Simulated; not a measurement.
# Single-point calculation of CoO (part 1 of 2)

System: CoO (R3m, 12 atoms in the cell).
Method: DFT PBE+U, scalar-relativistic, plane waves, PAW, PAW set soft_1, Ueff = 3.32 eV on Co d, spin-polarised.

The structure derives from a Materials Project entry.

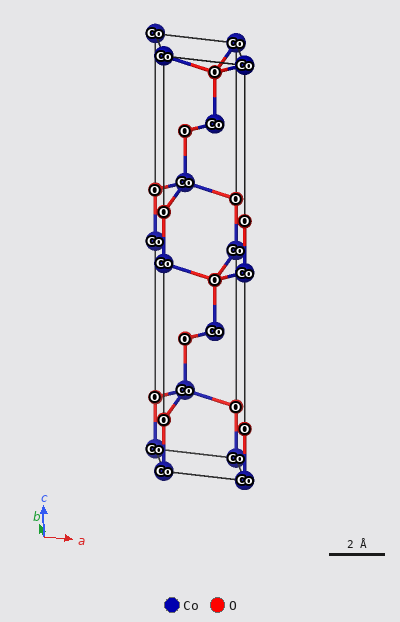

*The structure as given in the input (ball-and-stick view of the reduced cell, seen at an oblique angle).*

**Input file**
```yaml
crystal:
  lattice:
    - [-1.6370617461, -2.8354741193, 0.0]
    - [1.6370617461, -2.8354741193, 0.0]
    - [0.0, -1.0e-10, 15.8471051164]
  atoms:
    - { symbol: Co, position: [1.0, 1.0, 0.999492505], spin: -2.64 }
    - { symbol: Co, position: [0.3333333333, 0.3333333333, 0.3328258384], spin: -2.64 }
    - { symbol: Co, position: [0.6666666667, 0.6666666667, 0.6661591717], spin: -2.64 }
    - { symbol: Co, position: [1.0, 1.0, 0.499498325], spin: 2.64 }
    - { symbol: Co, position: [0.3333333333, 0.3333333333, 0.8328316583], spin: 2.64 }
    - { symbol: Co, position: [0.6666666667, 0.6666666667, 0.1661649917], spin: 2.64 }
    - { symbol: O, position: [1.0, 1.0, 0.3755044177] }
    - { symbol: O, position: [0.3333333333, 0.3333333333, 0.708837751] }
    - { symbol: O, position: [0.6666666667, 0.6666666667, 0.0421710844] }
    - { symbol: O, position: [1.0, 1.0, 0.8755041021] }
    - { symbol: O, position: [0.3333333333, 0.3333333333, 0.2088374355] }
    - { symbol: O, position: [0.6666666667, 0.6666666667, 0.5421707688] }
basis:
  ecutwfc: 520.0
kpoints:
  mp_grid: { grid: [9, 9, 2] }
hamiltonian:
  xc: pbe
  pseudopotentials: { kind: paw, paw: { folder: soft_1 } }
  hubbard: { sites: [{ species: Co, l: d, u_eff: 3.32 }] }
scf:
  occupations: { method: gaussian, width: 0.05 }
output:
  forces: true
  stress: true
  eigenvalues: true
  populations: true
magnetization:
  spin_polarized: true
```

Hardware: 2 threads of Arm Neoverse N1, 98 GiB of memory available, shared host.

Command:
```bash
dft run input.yaml --threads 2 --pin off --max-ram 4096MiB --backend cpu --events-out ev --progress --plain --runs-dir out
```

**What the program printed**
```
Co: projections on atomic orbitals take those of the free atom [Ne] 3s2 3p6 3d7 4s2, of charge +0.00 (hamiltonian.pseudopotentials.projection_atoms); the dataset's partial waves leave at most 1.3e-6 of an orbital's norm unspanned inside its sphere
O: projections on atomic orbitals take those of the free atom [He] 2s2 2p4, of charge +0.00 (hamiltonian.pseudopotentials.projection_atoms); the dataset's partial waves leave at most 1.9e-8 of an orbital's norm unspanned inside its sphere
Engine: dft, aarch64-unknown-linux-gnu
Pseudopotentials: kind: paw
Pseudopotential: Co, paw, valence charge 17, recommended cutoff 420 eV (normal), [file]
Pseudopotential: O, paw, valence charge 6, recommended cutoff 420 eV (normal), [file]
Functional definition: PBE
  parameter kappa = 0.804
  parameter beta = 0.06672455060314922
  exchange = pbe_x(kappa = kappa, mu = beta*pi^2/3)
  correlation = pbe_c(beta = beta)
Crystal: 12 atoms, lattice volume = 147.120 Å³
Basis set: ecut = 520 eV, 3899 PW (Γ), exchange–correlation on 50×50×240 points (8 copies of the dense FFT grid, shifted against one another)
Bands: 93, of which v1, the nominal top of the filled ones, is band 69 counted from 1 (68 counted from 0)
Symmetry: 18 space group operations
Space group: R3m (ITA 160), of the structure as read, at distance tolerance 5.3e-5 Å
k-points: 24 of 162 (time reversal used)
Non-local potential: Co, projectors of the file, l = 0: 3, l = 1: 2, l = 2: 3, l = 3: 1
Non-local potential: O, projectors of the file, l = 0: 2, l = 1: 2, l = 2: 1
PAW form: soft (Blöchl's): semilocal exchange-correlation on the pseudo side does not see the compensation charge
PAW one-centre angular grid: Co, 590 points (default); XC on 64 Gauss nodes
PAW one-centre angular grid: O, 110 points (default); XC on 64 Gauss nodes
Initial density: superposition of atomic densities (chi_scale 0.1, normalization cell, long waves kept (reshape's long-wave potential 0.00 eV rms))
Starting moments: Σ|m| = 15.84 μB on 6 of 12 sites
Initial wavefunctions: pseudopotential atomic-orbital guess
Functional: x = pbe(κ = 0.804, μ = 0.2195149727645171), c = pbe(β = 0.06672455060314922)
WARN: the translation (0, 0, 0.5) carries every atom to within crystal.symmetry.tolerance of an atom of its element with the starting moment reversed, but both spin channels are solved: site 2 translated lies 5.82e-6 (fractional; 9.22e-5 Å) from site 5 (counted from 0 in this solve's list of atoms, which can differ from the deck's where the deck declares a space group, asks for a supercell or sets defects), and one channel is solved only where every such distance is under 5.68e-14 (fractional). A two-channel solve makes about twice the Hamiltonian applications of a one-channel solve. Where the deck types every atom, coordinates typed digit for digit as the partner's plus the translation, between 0 and 1 (0.2553 and 0.7553), lie under that distance; relaxed ones, or ones converted from Cartesian, may not. crystal.symmetry.spin_inversion_symmetry: false solves both channels without this notice (see the input reference for what else it changes)
SCF iter   1: F=—  HF=-34156.222054 eV  |F-HF|=—  |Δ(HF+E_count)|=         —  Δρ=2.16e-1 (↑2.16e-1 ↓2.16e-1)  dr2=1.73e2  dr2_m=1.37e1  M=0.000 μB ∫|m|=9.079 μB  β_m=0.30  ethr=3.10e-3  ⟨swp⟩=5.2  Hψ=15101  notcnv=0  defer=5
preconditioner: auto → Kerker (q_TF=auto, 2.699 Å⁻¹)  [metal: Δε(μ)=0.011 eV  Ē_g=11.527 eV  σ=0.050 eV  W_gap=0.13  n_scr=54 (ndim 8)  ℏωp=29.0 eV  f_vac=0.000  D(μ)=13.19/eV (n_scr^D=164)]
spin=Collinear: Kerker preconditioning applied to the charge; magnetization (m = ρ↑ − ρ↓) channel mixes plain (no charge-response kernel on spin).
SCF iter   2: F=—  HF=-34143.222455 eV  |F-HF|=—  |Δ(HF+E_count)|=    1.30e1  Δρ=6.40e-2 (↑6.40e-2 ↓6.40e-2)  dr2=7.85e0  dr2_m=2.59e0  M=0.000 μB ∫|m|=15.931 μB  β_m=1.00  ethr=3.10e-3  ⟨swp⟩=3.2  Hψ=10014  notcnv=0  defer=832
preconditioner: auto → Resta (q_TF=auto, 2.699 Å⁻¹)  ε∞=7.7  [insulator: Δε(μ)=0.086 eV  Ē_g=11.253 eV  σ=0.050 eV  W_gap=0.77  n_scr=54 (ndim 8)  ℏωp=29.0 eV  f_vac=0.000  D(μ)=1.56/eV (n_scr^D=6)  ε∞_Penn≈7.7]
spin=Collinear: Resta preconditioning applied to the charge; magnetization (m = ρ↑ − ρ↓) channel mixes plain (no charge-response kernel on spin).
SCF iter   3: F=—  HF=-34143.679284 eV  |F-HF|=—  |Δ(HF+E_count)|=   4.57e-1  Δρ=2.89e-2 (↑2.89e-2 ↓2.89e-2)  dr2=2.94e0  dr2_m=6.17e-2  M=0.000 μB ∫|m|=16.086 μB  β_m=1.00  ethr=3.10e-3  ⟨swp⟩=4.1  Hψ=9276  notcnv=0  defer=738
SCF iter   4: F=—  HF=-34147.582956 eV  |F-HF|=—  |Δ(HF+E_count)|=    3.90e0  Δρ=3.91e-2 (↑3.91e-2 ↓3.91e-2)  dr2=5.88e0  dr2_m=4.82e-2  M=0.000 μB ∫|m|=15.758 μB  β_m=0.30  ethr=2.13e-3  ⟨swp⟩=3.3  Hψ=8052  notcnv=0  defer=738
Mixer restart at iter 4: flushing history
spin-set hold released at iteration 4 (site moments contracting): the magnetisation degrees of freedom join the quasi-Newton model from the next iteration; the mixer history was flushed
SCF iter   5: F=—  HF=-34147.650002 eV  |F-HF|=—  |Δ(HF+E_count)|=   6.70e-2  Δρ=1.49e-2 (↑1.49e-2 ↓1.49e-2)  dr2=5.01e-1  dr2_m=9.90e-2  M=0.000 μB ∫|m|=16.419 μB  β_m=0.36  ethr=2.13e-3  ⟨swp⟩=3.5  Hψ=8040  notcnv=0  defer=768
SCF iter   6: F=—  HF=-34148.809534 eV  |F-HF|=—  |Δ(HF+E_count)|=    1.16e0  Δρ=1.14e-2 (↑1.14e-2 ↓1.14e-2)  dr2=2.60e-1  dr2_m=9.32e-2  M=0.000 μB ∫|m|=16.552 μB  β_m=0.41  ethr=3.63e-4  ⟨swp⟩=2.4  Hψ=5074  notcnv=0  defer=766
SCF iter   7: F=—  HF=-34149.676583 eV  |F-HF|=—  |Δ(HF+E_count)|=   8.67e-1  Δρ=5.73e-3 (↑5.73e-3 ↓5.73e-3)  dr2=6.24e-2  dr2_m=2.11e-2  M=0.000 μB ∫|m|=16.674 μB  β_m=0.59  ethr=1.89e-4  ⟨swp⟩=2.6  Hψ=7016  notcnv=0  defer=766
SCF iter   8: F=—  HF=-34149.815781 eV  |F-HF|=—  |Δ(HF+E_count)|=   1.39e-1  Δρ=1.43e-3 (↑1.43e-3 ↓1.43e-3)  dr2=3.37e-3  dr2_m=1.14e-3  M=0.000 μB ∫|m|=16.756 μB  β_m=0.77  ethr=4.52e-5  ⟨swp⟩=2.3  Hψ=7664  notcnv=0  defer=766
SCF iter   9: F=—  HF=-34149.819056 eV  |F-HF|=—  |Δ(HF+E_count)|=   3.27e-3  Δρ=4.13e-4 (↑4.13e-4 ↓4.12e-4)  dr2=6.11e-4  dr2_m=3.09e-5  M=0.000 μB ∫|m|=16.746 μB  β_m=0.88  ethr=2.44e-6  ⟨swp⟩=2.0  Hψ=6634  notcnv=0  defer=766
SCF iter  10: F=—  HF=-34149.819379 eV  |F-HF|=—  |Δ(HF+E_count)|=   3.22e-4  Δρ=1.04e-4 (↑1.04e-4 ↓9.85e-5)  dr2=5.05e-5  dr2_m=3.69e-6  M=0.000 μB ∫|m|=16.749 μB  β_m=0.94  ethr=4.43e-7  ⟨swp⟩=2.0  Hψ=5346  notcnv=0  defer=766
SCF iter  11: F=—  HF=-34149.819419 eV  |F-HF|=—  |Δ(HF+E_count)|=   4.07e-5  Δρ=5.85e-5 (↑5.65e-5 ↓5.85e-5)  dr2=1.37e-5  dr2_m=4.71e-7  M=0.000 μB ∫|m|=16.749 μB  β_m=0.97  ethr=3.66e-8  ⟨swp⟩=2.0  Hψ=6866  notcnv=0  defer=766
SCF iter  12: F=—  HF=-34149.819432 eV  |F-HF|=—  |Δ(HF+E_count)|=   1.22e-5  Δρ=5.33e-5 (↑4.65e-5 ↓5.33e-5)  dr2=8.92e-6  dr2_m=1.80e-7  M=0.000 μB ∫|m|=16.749 μB  β_m=0.74  ethr=9.93e-9  ⟨swp⟩=2.0  Hψ=6473  notcnv=0  defer=766
SCF iter  13: F=—  HF=-34149.819431 eV  |F-HF|=—  |Δ(HF+E_count)|=   5.32e-7  Δρ=4.46e-5 (↑3.80e-5 ↓4.46e-5)  dr2=6.05e-6  dr2_m=1.13e-7  M=0.000 μB ∫|m|=16.749 μB  β_m=0.58  ethr=6.47e-9  ⟨swp⟩=2.0  Hψ=6938  notcnv=0  defer=766
SCF iter  14: F=—  HF=-34149.819430 eV  |F-HF|=—  |Δ(HF+E_count)|=   9.11e-7  Δρ=9.74e-6 (↑8.98e-6 ↓9.74e-6)  dr2=1.87e-7  dr2_m=3.97e-8  M=0.000 μB ∫|m|=16.749 μB  β_m=0.79  ethr=4.39e-9  ⟨swp⟩=2.1  Hψ=5424  notcnv=0  defer=766
SCF iter  15: F=-34149.819430 eV  HF=-34149.819430 eV  |F-HF|=9.97e-10  |Δ(HF+E_count)|=   2.37e-7  Δρ=3.34e-6 (↑3.31e-6 ↓3.34e-6)  dr2=3.12e-8  dr2_m=3.02e-9  M=0.000 μB ∫|m|=16.750 μB  ethr=7.25e-11  ⟨swp⟩=10.1  Hψ=22298  notcnv=0
SCF 1 converged in 15 iterations: F = -34149.819430 eV  dr2 = 3.12e-8
  greatest PAW one-centre occupation: 1.003 electrons in one spin orbital (limit 2), on the Co atom at site 5 (counted from 0), in its partial waves of l = 1
Symmetry: 9 space group operations
k-points: 30 of 162 (time reversal used)
Initial density: read from a saved state, or passed on in memory by an earlier SCF of this step, an earlier step, the calling program or the single point that the run made first
Starting moments: Σ|m| = 15.84 μB on 6 of 12 sites; this step starts from the density that it was given
Initial wavefunctions: those read from a saved state, or passed on in memory by an earlier step or the calling program
the translation (0, 0, 0.5) carries every atom to within crystal.symmetry.tolerance of an atom of its element with the starting moment reversed, but both spin channels are solved: the run starts from a saved state that isn't shown to keep it, or this solve from the single point that its walk made first
iter 1 solved again at ethr=2.26e-11 eV; its pass at ethr=7.25e-7 eV (dr2=3.12e-8 eV) is discarded
```

The PBE+U single point behind this (12 atoms in its input) needed 7.5 min of wall time on 2 threads of Arm Neoverse N1. The machine was shared, so the time is rough. The program was a development build.
